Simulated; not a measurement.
## Single-point calculation of CH3AlTe

CH3AlTe, computed with RKS r2SCAN-D4/def2-TZVPP.

The geometry comes from this level: PBE0-D4/def2-TZVP.

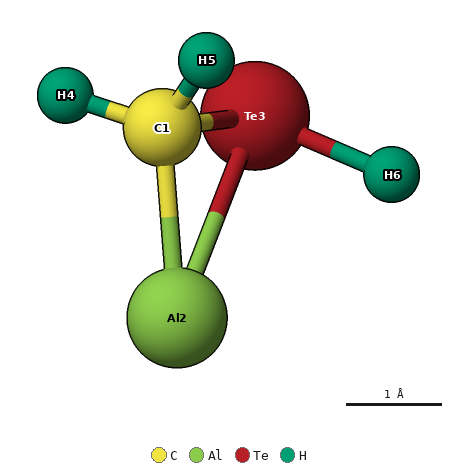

**Figure 1.** The structure as given in the input (ball-and-stick view, seen at a tilt; atoms are numbered from 1 in the order of the input). Sticks mark near contacts. Bond lengths as drawn: Al–C 2.01 Å, Al–Te 3.00 Å, C–H 1.09 to 1.10 Å, C–Te 2.17 Å and H–Te 1.66 Å.

Input
```yaml
crystal:
  periodic: [false, false, false]
  atoms:
    - {symbol: C, position_ang: [-0.071618, -0.658575, -0.236519]}
    - {symbol: Al, position_ang: [-0.544185, 0.694890, -1.643727]}
    - {symbol: Te, position_ang: [-0.291229, 0.811919, 1.340865]}
    - {symbol: H, position_ang: [-0.892931, -1.357805, -0.036878]}
    - {symbol: H, position_ang: [0.875095, -1.184400, -0.113707]}
    - {symbol: H, position_ang: [0.960033, 1.757169, 0.784694]}
basis:
  gaussian: {orbitals: def2-TZVPP}
hamiltonian: {xc: r2scan, dispersion: d4}
```

Hardware: 2 threads of Arm Neoverse V2, 23 GiB of memory available, shared host.

Run as:
```bash
dft run in.yaml --threads 2 --pin off --events-out ev --progress --plain --max-ram 4352MiB
```

The program's output
```
Functional definition: r2SCAN
  name "r2SCAN"
  cite "Furness, Kaplan, Ning, Perdew & Sun, J. Phys. Chem. Lett. 11, 8208 (2020) doi:10.1021/acs.jpclett.0c02405"
  cite "Furness, Kaplan, Ning, Perdew & Sun, J. Phys. Chem. Lett. 11, 9248 (2020) doi:10.1021/acs.jpclett.0c03077"
  parent r2scan
  parameter k0 = 0.174
  parameter k1 = 0.065
  parameter a1 = 4.9479
  exchange = r2scan_x(k0 = k0, k1 = k1, a1 = a1)
  correlation = r2scan_c
1012 factors; their error is unknown
mean field evaluation 1: about -14967.0159 eV, gradient 6.5e1 eV
mean field evaluation 2: about -14914.8184 eV, gradient 1.2e2 eV
mean field evaluation 4: about -14976.7318 eV, gradient 1.4e1 eV
mean field evaluation 8: about -14977.2850 eV, gradient 1.2e-1 eV
mean field evaluation 16: about -14977.1532 eV, gradient 7.7e-4 eV
mean field -14977.15316676 eV, -550.4002269993 hartree, gradient 3.3e-5 eV, S^2 0.000000; 0 other end points of the search recorded, 0 dependent functions left out
reference -14977.15317742 eV, -550.4002273913 hartree; 23, 23 occupied and 142, 142 virtual orbitals, 1012 factors
Total energy: -14977.18606718 eV, -550.4014360676 hartree
```

Results in brief

| quantity | value |
| --- | --- |
| outcome | converged |
| total energy | −14977.1861 eV |
| mean-field energy | −14977.1532 eV |
| dispersion energy | −0.0329 eV |
| SCF solution under orbital rotations | stable |
| wall time | 4.1 s (CPU time 7.7 s) |
| peak memory | 0.19 GiB |
